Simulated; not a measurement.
# Zone-centre vibrations of RbMnF₃

RbMnF₃ (space group Pm3̄m, No. 221), a = 4.247 Å. The modes were computed with PBEsol+U by linear response (a plane-wave cutoff of 420 eV and 8 × 8 × 8 k-points), at the computed lattice constants. Each line is drawn with a width of 12 cm⁻¹, chosen for the plot; the lines are those of transverse modes, and the longitudinal ones of polar modes lie higher.

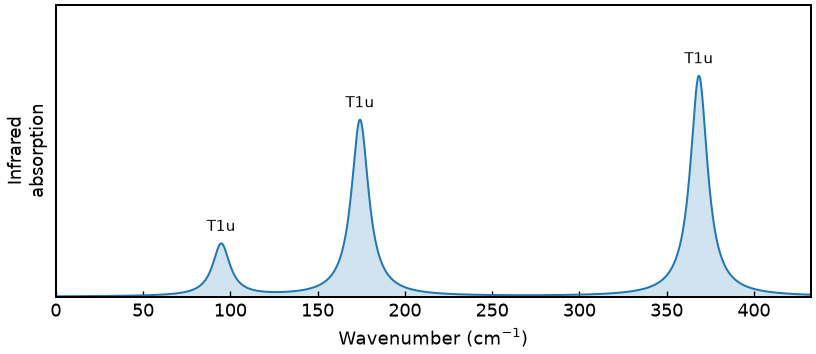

The primitive cell has five atoms, so there are 12 optical modes at the zone centre; they fall on four frequencies. The strongest infrared line is the T1u one at 368.5 cm⁻¹. The vibrations raise the dielectric constant from 2.43 (electrons alone) to 9.58.

```
frequency (cm⁻¹)  modes  symmetry  infrared (strongest = 100)
            94.8      3       T1u                          24
           129.9      3       T2u                           0
           174.3      3       T1u                          80
           368.5      3       T1u                         100
```

The run is spin-polarised and ferromagnetic; other magnetic orders weren't compared here.

Cost of the run (DFPT phonons, PBEsol+U, spin-polarised, RbMnF3, 5 atoms, k-mesh 8×8×8, cutoff 420 eV): 7.3 min of wall time on 4 threads of Arm Neoverse N1, shared host.
